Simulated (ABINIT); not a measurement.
A series of runs on BN (P6_3/mmc).

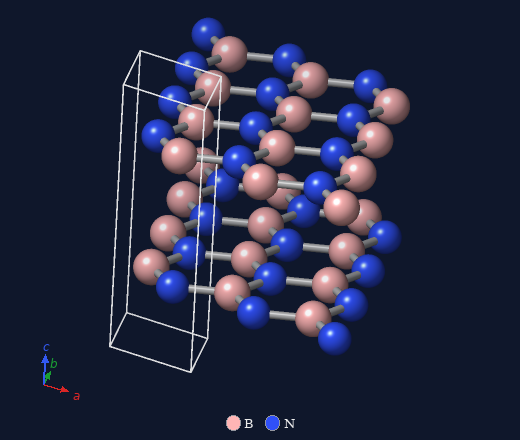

The structure (boron pink, nitrogen blue). 3×4×1 cells are drawn.

```
B N
1.0
     2.50399    0.00000    0.00000
    -1.25199    2.16852    0.00000
     0.00000    0.00000    6.66120
B N
2 2
Direct
  0.33333 0.66667 0.25000
  0.66667 0.33333 0.75000
  0.33333 0.66667 0.75000
  0.66667 0.33333 0.25000
```

The cell and positions come from the Crystallography Open Database and are kept as given unless a step says otherwise.

One G0W0 run on PBE (6×6×2 mesh, 206 bands, screening to 244.9 eV, Godby-Needs plasmon pole) corrected all points of the mesh. The rows give the lowest empty level at some of them and its correction, each set counted from its own valence top. Program: ABINIT 10.8.3.

| k point | PBE level (eV) | correction (eV) |
| --- | --- | --- |
| (0.500, 0.000, 0.000) | 4.314 | 1.400 |
| (0.500, 0.000, 0.500) | 4.772 | 1.483 |
| (0.333, 0.167, 0.500) | 5.465 | 1.603 |
| (0.333, 0.000, 0.000) | 6.919 | 1.709 |
| (0.000, 0.000, 0.500) | 7.609 | 1.346 |
| (0.167, 0.167, 0.500) | 7.984 | 1.816 |

Fit the values against the PBE level by a straight line and predict the withheld point, (0.333, 0.167, 0.000) (PBE level = 5.21). How good is the prediction?

Least squares: the means are x = 6.177 and y = 1.559 eV; Σ(x − x̄)(y − ȳ) = 0.643 and Σ(x − x̄)² = 11.82, so the slope is 0.05441.

correction: 1.223 +0.0544 x eV, with an r.m.s. residual of 0.148 eV. It predicts 1.507 eV; the run gave 1.539 eV, a miss of +0.032 eV, 7 % of the range of the series. The miss is well under the scatter of the fit, which is partly luck.

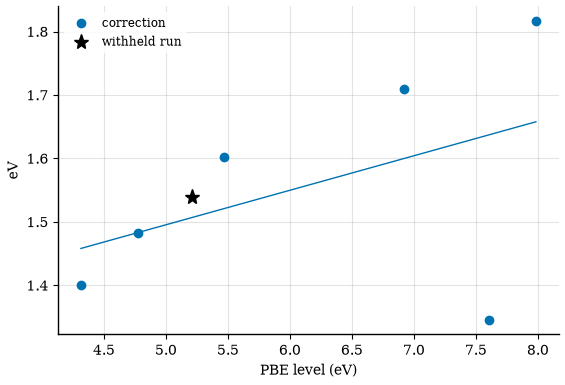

The fit and the withheld run.

A rigid shift has slope zero. Here the lowest empty band is stretched by 5.4 %, and over these points the correction spans 0.47 eV. The scatter about the line shows that the correction follows the character of each state, not its energy alone.

Limits: not at the basis limit; coarse k mesh.

Measured cost of this study's runs, whether or not they are used above (ABINIT, PBE, BN, 4 atoms, cutoff 36 Ha), all on 8 MPI ranks of Arm Neoverse V1, shared host:

| run | k-mesh | bands | screening cutoff | frequencies | wall time |
| --- | --- | --- | --- | --- | --- |
| SCF | 9×9×4 | – | – | – | 8.1 s |
| states at fixed density | 6×6×2 | 214 | – | – | 29 s |
| screening | 6×6×2 | 206 | 9 Ha | plasmon pole | 58 s |
| G0W0 self-energy | 6×6×2 | 206 | 9 Ha | plasmon pole | 14 min |

Each time is that of one step. Some steps read the files of earlier runs, which need not all be listed here.

[Paths, hosts, dates, memory and timing lines, banners, echoed tables and standing remarks are left out of the program output.]

[Logs are printed without paths, hosts, clocks, repeated set-up lines and the standing remarks that a program may print on its own settings, such as how far it seeks lower states.]

[Runs of the session that timed out or met a known fault of the program may be left out.]

[Hosts, paths, dates, database ids (printed as entryN), source tags and the programs' standing remarks are cut or masked in the printed files.]

[G0W0 gaps are taken among the corrected bands and points alone; a level outside them can change the order at an edge.]

[Where the unnamed code stands beside ABINIT at settings called matched, ABINIT's density can come from a denser mesh and the files from another edition; pairs whose starting gaps differed by over 0.03 eV were left out, so agreement reads better than it is.]
